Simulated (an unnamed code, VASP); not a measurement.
# Cross-check of CaF2 between VASP and the unnamed code, part 2 of 3

One calculation is typed for both programs; each brings its own data sets and cutoff. How far apart do they land?

VASP 6.6.1 and the unnamed code.

So far: The starting structure; VASP: single point, RPBE.

**3. The unnamed code: single point, RPBE**

Level of this step: the unnamed code beside VASP: Kohn-Sham DFT, plane waves, RPBE (unnamed code).

The unnamed code runs on its default PAW (the set named soft_2) files.

The same cell, functional, mesh and smearing now go to the unnamed code, which takes its cutoff from its data sets.

input.yaml

```yaml
crystal:
  lattice:
    - [7.7251415845, 0.0, 0.0]
    - [0.0, 5.4625, 0.0]
    - [0.0, 0.0, 25.6649561883]
  atoms:
    - { symbol: Ca, position: [0.25, 0.5, 0.29027909] }
    - { symbol: Ca, position: [0.75, 0.5, 0.29027909] }
    - { symbol: Ca, position: [0.5, 0.0, 0.36552899] }
    - { symbol: Ca, position: [0.0, 0.0, 0.36552899] }
    - { symbol: Ca, position: [0.75, 0.5, 0.4443259747] }
    - { symbol: Ca, position: [0.25, 0.5, 0.4443259747] }
    - { symbol: Ca, position: [0.0, 0.0, 0.5106866315] }
    - { symbol: Ca, position: [0.5, 0.0, 0.5106866315] }
    - { symbol: F, position: [0.5, 0.75, 0.29027909] }
    - { symbol: F, position: [0.0, 0.75, 0.29027909] }
    - { symbol: F, position: [0.5, 0.25, 0.29027909] }
    - { symbol: F, position: [0.0, 0.25, 0.29027909] }
    - { symbol: F, position: [0.75, 0.25, 0.36552899] }
    - { symbol: F, position: [0.25, 0.25, 0.36552899] }
    - { symbol: F, position: [0.75, 0.75, 0.36552899] }
    - { symbol: F, position: [0.25, 0.75, 0.36552899] }
    - { symbol: F, position: [0.0, 0.7488802941, 0.4408737186] }
    - { symbol: F, position: [0.5, 0.7488802941, 0.4408737186] }
    - { symbol: F, position: [0.0, 0.2511197059, 0.4408737186] }
    - { symbol: F, position: [0.5, 0.2511197059, 0.4408737186] }
    - { symbol: F, position: [0.25, 0.2371365437, 0.5169037253] }
    - { symbol: F, position: [0.75, 0.2371365437, 0.5169037253] }
    - { symbol: F, position: [0.25, 0.7628634563, 0.5169037253] }
    - { symbol: F, position: [0.75, 0.7628634563, 0.5169037253] }
hamiltonian:
  xc: rpbe
  pseudopotentials: { kind: paw }
kpoints:
  mp_grid: { grid: [2, 3, 1] }
scf:
  occupations: { method: gaussian, width: 0.05 }
  n_extra_bands: 10
efield:
  axis: 3
  dipole_correction: true
  ramp_width: 0.04
output:
  forces: true
  eigenvalues: true
  write_density: true
  write_potential: true
  elf: true
  volumetric_format: npy
```

Run with:

```console
> dft run input.yaml --threads 8 --pin off --max-ram 18432MiB --backend cpu --events-out ev --progress --plain --runs-dir out
```

Numbers of over 12 decimals in the logs are rounded to 6 here.

What it wrote:

```text
scf.n_extra_bands = 10 over 96 filled bands (N_el = 192.0): the run solves 106 bands
Engine: dft, aarch64-unknown-linux-gnu
Pseudopotentials: kind: paw
Pseudopotential: Ca, paw, valence charge 10, recommended cutoff 420 eV (normal), Ca.paw
Pseudopotential: F, paw, valence charge 7, recommended cutoff 420 eV (normal), F.paw
Functional definition: RPBE
  parameter kappa = 0.804
  parameter beta = 0.066725
  exchange = rpbe_x(kappa = kappa, mu = beta*pi^2/3)
  correlation = pbe_c(beta = beta)
Crystal: 24 atoms, lattice volume = 1083.025 Å³
Basis set: ecut = 420 eV, 21143 PW (Γ), exchange–correlation on 108×80×360 points (8 copies of the dense FFT grid, shifted against one another)
Bands: 106, of which v1, the nominal top of the filled ones, is band 96 counted from 1 (95 counted from 0)
Symmetry: 8 space group operations
Space group: Pmm2 (ITA 25), of the structure as read, at distance tolerance 1.0e-4 Å
k-points: 4 of 6
Non-local potential: Ca, projectors of the file, l = 0: 3, l = 1: 2, l = 2: 2
Non-local potential: F, projectors of the file, l = 0: 2, l = 1: 2, l = 2: 1
PAW form: soft (Blöchl's): semilocal exchange-correlation on the pseudo side does not see the compensation charge
PAW frozen core: Ca, regenerated for the run's functional, and the local potential with it (the file was generated under x = pbe(κ = 0.804, μ = 0.219515), c = pbe(β = 0.066725))
PAW frozen core: F, regenerated for the run's functional, and the local potential with it (the file was generated under x = pbe(κ = 0.804, μ = 0.219515), c = pbe(β = 0.066725))
PAW one-centre angular grid: Ca, 110 points (default); XC on 64 Gauss nodes
PAW one-centre angular grid: F, 110 points (default); XC on 64 Gauss nodes
Initial density: superposition of atomic densities (neutral atoms: chi_scale 0, normalization atom), corrected by the library's trained network
Initial wavefunctions: pseudopotential atomic-orbital guess
Functional: x = rpbe, c = pbe(β = 0.066725)
SCF iter   1: F=—  HF=-27582.291640 eV  |F-HF|=—  |Δ(HF+E_count)|=         —  Δρ=3.44e-3  dr2=1.15e-1  ethr=1.77e-3  p=-0.115 e·Å  D=-1.92e-2 V/Å  ΔV_dip=0.49 eV  dr2_dipole=4.50e-4  V_vac-E_F(+/−)=4.02/3.53 eV  ⟨swp⟩=10.5  Hψ=2062  notcnv=0  defer=1
efield: sawtooth ramp at fractional position 0.8836 (placed from the atoms, in the widest stretch of the axis that holds none; the zero of the levels goes with the place), width 0.0400; the density the first Hamiltonian is built on has a dipole p = -0.115 e·Å; the dipole correction subtracts the counter field D = -1.92e-2 V/Å, which shifts the + side's vacuum level by +0.49 eV against the − side's; the planar-averaged density in the ramp window peaks in size at 1.1e-7 e/Å³
preconditioner: auto → Resta (q_TF=auto, 2.045 Å⁻¹)  ε∞=1.9  [insulator: Δε(μ)=4.868 eV  Ē_g=16.231 eV  σ=0.050 eV  W_gap=1.00  n_scr=158 (ndim 8)  ℏωp=15.0 eV  f_vac=0.677  D(μ)=0.00/eV (n_scr^D=0)  ε∞_Penn≈1.9  vacuum switching on, ρ_ref=1.9e-2 e/Å³]
SCF iter   2: F=—  HF=-27582.281208 eV  |F-HF|=—  |Δ(HF+E_count)|=   1.04e-2  Δρ=1.99e-3  dr2=1.50e-2  ethr=5.97e-5  p=-0.141 e·Å  D=-2.35e-2 V/Å  ΔV_dip=0.60 eV  dr2_dipole=2.99e-5  V_vac-E_F(+/−)=4.01/3.41 eV  ⟨swp⟩=2.0  Hψ=881  notcnv=0  defer=23
SCF iter   3: F=—  HF=-27582.278769 eV  |F-HF|=—  |Δ(HF+E_count)|=   2.44e-3  Δρ=6.44e-4  dr2=2.21e-3  ethr=7.82e-6  p=-0.146 e·Å  D=-2.44e-2 V/Å  ΔV_dip=0.63 eV  dr2_dipole=1.51e-5  V_vac-E_F(+/−)=4.05/3.42 eV  ⟨swp⟩=2.0  Hψ=736  notcnv=0  defer=23
SCF iter   4: F=—  HF=-27582.279867 eV  |F-HF|=—  |Δ(HF+E_count)|=   1.10e-3  Δρ=1.62e-4  dr2=2.05e-4  ethr=1.15e-6  p=-0.154 e·Å  D=-2.57e-2 V/Å  ΔV_dip=0.66 eV  dr2_dipole=3.87e-7  V_vac-E_F(+/−)=4.05/3.38 eV  ⟨swp⟩=2.0  Hψ=610  notcnv=0  defer=23
SCF iter   5: F=—  HF=-27582.279901 eV  |F-HF|=—  |Δ(HF+E_count)|=   3.36e-5  Δρ=4.30e-5  dr2=1.59e-5  ethr=1.07e-7  p=-0.156 e·Å  D=-2.60e-2 V/Å  ΔV_dip=0.67 eV  dr2_dipole=3.40e-9  V_vac-E_F(+/−)=4.05/3.38 eV  ⟨swp⟩=2.0  Hψ=759  notcnv=0  defer=23
SCF iter   6: F=—  HF=-27582.278838 eV  |F-HF|=—  |Δ(HF+E_count)|=   1.06e-3  Δρ=1.27e-5  dr2=7.49e-7  ethr=8.30e-9  p=-0.156 e·Å  D=-2.60e-2 V/Å  ΔV_dip=0.67 eV  dr2_dipole=8.92e-9  V_vac-E_F(+/−)=4.04/3.38 eV  ⟨swp⟩=2.0  Hψ=776  notcnv=0  defer=23
SCF iter   7: F=-27582.278840 eV  HF=-27582.278840 eV  |F-HF|=1.01e-7  |Δ(HF+E_count)|=   2.41e-6  Δρ=3.21e-6  dr2=6.74e-8  ethr=5.21e-11  p=-0.155 e·Å  D=-2.60e-2 V/Å  ΔV_dip=0.67 eV  dr2_dipole=2.91e-12  V_vac-E_F(+/−)=4.04/3.38 eV  ⟨swp⟩=21.2  Hψ=3575  notcnv=0
SCF 1 converged in 7 iterations: F = -27582.278840 eV  dr2 = 6.74e-8
  greatest PAW one-centre occupation: 0.995 electrons in one spin orbital (limit 2), on the Ca atom at site 3 (counted from 0), in its partial waves of l = 0
WARN: The output density's exchange-correlation potential varies sharply where the density is thin. Do not read a vacuum level from v_tot or v_xc, or from such a field of the output density. On a cell that repeats whose density bears no net charge and no dipole along the vacuum's axis use v_es (v_loc + v_h of the components); under efield.dipole_correction with no amplitude use v_es + v_field, which holds any externa [...]
SCF converged after 7 iterations
Free energy (F): -27582.278840 eV
Harris-Foulkes:  -27582.278840 eV  (|F-HF|=1.01e-7)
Internal energy: -27582.278840 eV  (E = F + TS)
E sigma→0 (E₀):  -27582.278840 eV
Fermi energy:    -0.673100 eV
Dipole field:    D = -0.025971 V/Å  (p = -0.155443 e·Å, saw-weighted, corrected)
Work function:   Φ+ = 4.0447 eV   Φ− = 3.3781 eV
Levels:          The Fermi level and band energies are counted from a zero that moves with the ramp; work functions are not
--- Per-component energies (eV) ---
  E_band       = -2831.755266
  E_kinetic    = 5556.787436
  E_local      = -183447.742731  (includes V_loc(G=0)·N_el)
  E_nonlocal   = 1655.483962
  E_hartree    = 88998.161581
  E_xc         = -2405.817816
  E_vxc        = -3033.362813  (∫ρ·V_xc dr)
  E_paw        = -10129.157011  (= ΣΔE_a)
  E_vpaw       = -1559.227118  (= ΣTr[D̂ρ^β])
  E_aug_tail   = 0.033037  (compensation charges beyond the density's cutoff)
  E_efield     = 0.002019  (sawtooth field / dipole correction)
  E_vefield    = -0.057780  (∫n·V_field dr)
  E_ewald      = 72190.745562
  E_core_change = -0.774877  (= ΣΔE_core)
  E_smearing   = -0.000000  (= −TS)
  E_closure    = 0.000000  (closes the sum)
  Σ components = -27582.278840   (vs F -27582.278840, Δ=0.00e0)
--- Forces (eV/Å), atoms counted from 1 ---
  atom   1  Ca     0.00000000     0.00000000     1.03913587
  atom   2  Ca     0.00000000     0.00000000     1.03913587
  atom   3  Ca     0.00000000     0.00000000    -0.66034554
  atom   4  Ca    -0.00000000     0.00000000    -0.66034554
  atom   5  Ca     0.00000000     0.00000000     0.02846211
  atom   6  Ca     0.00000000     0.00000000     0.02846211
  atom   7  Ca     0.00000000     0.00000000     0.23052711
  atom   8  Ca     0.00000000     0.00000000     0.23052711
  atom   9  F      0.00000000    -0.49004554    -0.60807564
  atom  10  F      0.00000000    -0.49004554    -0.60807564
  atom  11  F      0.00000000     0.49004554    -0.60807564
  atom  12  F      0.00000000     0.49004554    -0.60807564
  atom  13  F      0.00000000     0.16349888     0.04162880
  atom  14  F     -0.00000000     0.16349888     0.04162880
  atom  15  F      0.00000000    -0.16349888     0.04162880
  atom  16  F      0.00000000    -0.16349888     0.04162880
  atom  17  F     -0.00000000    -0.01700518    -0.02461265
  atom  18  F     -0.00000000    -0.01700518    -0.02461265
  atom  19  F     -0.00000000     0.01700518    -0.02461265
  atom  20  F     -0.00000000     0.01700518    -0.02461265
  atom  21  F      0.00000000     0.13032385     0.27219498
  atom  22  F      0.00000000     0.13032385     0.27219498
  atom  23  F      0.00000000    -0.13032385     0.27219498
  atom  24  F      0.00000000    -0.13032385     0.27219498
  max |Σ_I F_I| component: 1.01e-4 eV/Å
--- Band table (eV) ---
  k-point 0: bands = [... 92 lower, -3.2223, -3.1574, -3.1265, -3.0645, 1.7183, 2.3561, 3.0257, 3.4136, ... 6 higher]
  k-point 1: bands = [... 92 lower, -3.6070, -3.5833, -3.5808, -3.4855, 2.1782, 2.8443, 3.5430, 3.7160, ... 6 higher]
  k-point 2: bands = [... 92 lower, -3.1608, -3.1608, -3.1030, -3.1030, 2.2897, 2.2897, 2.9346, 2.9346, ... 6 higher]
  k-point 3: bands = [... 92 lower, -3.5847, -3.5847, -3.5298, -3.5298, 2.7038, 2.7038, 3.3661, 3.3661, ... 6 higher]
```

It took 14 s on 8 threads of Arm Neoverse N1, shared host; peak memory 2 GiB; 1.8 min of CPU time.

**4. Comparison**

Known differences besides the PAW data sets themselves: the data sets hold 192 valence electrons in the unnamed code (default PAW (the set named soft_2) files) and 176 in VASP; the cutoff is 420 eV in the unnamed code and 400 eV in VASP (PREC = Normal, projectors in real space); the unnamed code makes its cores anew for this functional, VASP keeps those of its PBE data sets; VASP leaves aspherical gradient terms in its spheres out (LASPH is not set), the unnamed code keeps them. Total energies have different zeros and are not compared.

Compared:

```csv
quantity,unnamed code,VASP,difference
gap on the k mesh (eV),4.783,4.812,-0.029
```

Forces on 10 of the 24 atoms, picked by the larger force of the two programs (eV/Å; atoms numbered as in POSCAR):

```
atom        unnamed x, y, z           VASP x, y, z
 Ca1    0.000, 0.000, 1.039    0.000, 0.000, 1.018
 Ca2    0.000, 0.000, 1.039    0.000, 0.000, 1.018
 Ca3   0.000, 0.000, -0.660   0.000, 0.000, -0.674
 Ca4   0.000, 0.000, -0.660   0.000, 0.000, -0.674
  F9  0.000, -0.490, -0.608  0.000, -0.479, -0.604
 F10  0.000, -0.490, -0.608  0.000, -0.479, -0.604
 F11   0.000, 0.490, -0.608   0.000, 0.479, -0.604
 F12   0.000, 0.490, -0.608   0.000, 0.479, -0.604
 F21    0.000, 0.130, 0.272    0.000, 0.148, 0.286
 F22    0.000, 0.130, 0.272    0.000, 0.148, 0.286
```

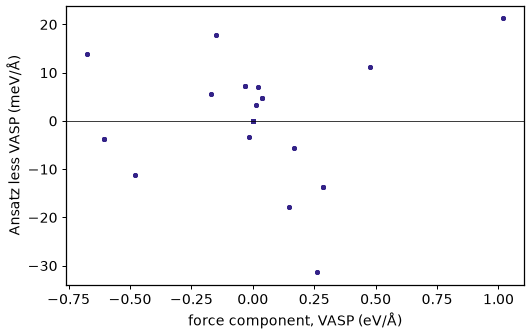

Difference of the force components against their size.

The forces differ by 9.4 meV/Å r.m.s., which is 3.3 % of the r.m.s. force of 0.29 eV/Å (both taken over all components).

**5. The unnamed code: single point, r2SCAN with rVV10**

With cell and atoms fixed, the geometry can't cause a difference; cores, projectors, grids and the points listed under the comparison can.

input.yaml

```yaml
crystal:
  lattice:
    - [7.7251415845, 0.0, 0.0]
    - [0.0, 5.4625, 0.0]
    - [0.0, 0.0, 25.6649561883]
  atoms:
    - { symbol: Ca, position: [0.25, 0.5, 0.29027909] }
    - { symbol: Ca, position: [0.75, 0.5, 0.29027909] }
    - { symbol: Ca, position: [0.5, 0.0, 0.36552899] }
    - { symbol: Ca, position: [0.0, 0.0, 0.36552899] }
    - { symbol: Ca, position: [0.7503650675, 0.5014076944, 0.442485738] }
    - { symbol: Ca, position: [0.2504982758, 0.4942563428, 0.4434021387] }
    - { symbol: Ca, position: [0.0030276239, 0.9922717215, 0.5105035193] }
    - { symbol: Ca, position: [0.4957677037, 0.9910473468, 0.5111516725] }
    - { symbol: F, position: [0.5, 0.75, 0.29027909] }
    - { symbol: F, position: [0.0, 0.75, 0.29027909] }
    - { symbol: F, position: [0.5, 0.25, 0.29027909] }
    - { symbol: F, position: [0.0, 0.25, 0.29027909] }
    - { symbol: F, position: [0.75, 0.25, 0.36552899] }
    - { symbol: F, position: [0.25, 0.25, 0.36552899] }
    - { symbol: F, position: [0.75, 0.75, 0.36552899] }
    - { symbol: F, position: [0.25, 0.75, 0.36552899] }
    - { symbol: F, position: [0.0017267587, 0.7452386775, 0.439342653] }
    - { symbol: F, position: [0.4988791876, 0.7452510464, 0.4397629688] }
    - { symbol: F, position: [0.9971675546, 0.2480071738, 0.440887689] }
    - { symbol: F, position: [0.5038473454, 0.2471506352, 0.4412733794] }
    - { symbol: F, position: [0.2494422925, 0.2310644289, 0.5150038855] }
    - { symbol: F, position: [0.7533786406, 0.2451728235, 0.5184950723] }
    - { symbol: F, position: [0.2494080624, 0.7547007554, 0.5154239232] }
    - { symbol: F, position: [0.7510679554, 0.7639104069, 0.5138073204] }
    - { symbol: I, position: [0.5897592749, 0.0681861427, 0.7147557117] }
    - { symbol: I, position: [0.6869423976, 0.2049066518, 0.6178038073] }
hamiltonian:
  xc: r2scan
  pseudopotentials: { kind: paw }
  dispersion: rvv10
kpoints:
  mp_grid: { grid: [2, 3, 1] }
scf:
  occupations: { method: gaussian, width: 0.05 }
  n_extra_bands: 10
efield:
  axis: 3
  dipole_correction: true
  ramp_width: 0.04
output:
  forces: true
  eigenvalues: true
  write_density: true
  write_potential: true
  elf: true
  volumetric_format: npy
```

What it wrote:

```text
[...]
Crystal: 26 atoms, lattice volume = 1083.025 Å³
Basis set: ecut = 500 eV, 27435 PW (Γ), exchange–correlation on 256×180×864 points (64 copies of the dense FFT grid, shifted against one another)
Bands: 123, of which v1, the nominal top of the filled ones, is band 113 counted from 1 (112 counted from 0)
Symmetry: 1 space group operations
[...]
k-point 1: bands = [... 109 lower, -3.6108, -3.5393, -1.9857, -1.9086, 0.6405, 2.9785, 3.9669, 4.3750, ... 6 higher]
  k-point 2: bands = [... 109 lower, -3.3637, -3.3581, -1.9953, -1.8337, 0.6323, 3.0778, 3.0793, 4.0860, ... 6 higher]
  k-point 3: bands = [... 109 lower, -3.6154, -3.5413, -1.9870, -1.9085, 0.6423, 3.5220, 3.5241, 4.2718, ... 6 higher]
[key lines of the parts left out:]
SCF converged after 9 iterations
Free energy (F): -42620.575445 eV
Fermi energy:    -0.603348 eV
Dipole field:    D = -0.063972 V/Å  (p = -0.382882 e·Å, saw-weighted, corrected)
Work function:   Φ+ = 5.2030 eV   Φ− = 3.5611 eV
```

Wall time 1.7 min (8 threads); peak memory 4.9 GiB; 13 min of CPU time.

(Part 2 of 3 ends here.)

[Lines on the potential files, build, host, timing and source positions are cut from VASP's logs without a mark.]

[Logs are printed without paths, hosts, clocks, repeated set-up lines and the standing remarks that a program may print on its own settings, such as how far it seeks lower states.]

[Hosts, paths, dates, database ids (printed as entryN), source tags and the programs' standing remarks are cut or masked in the printed files.]
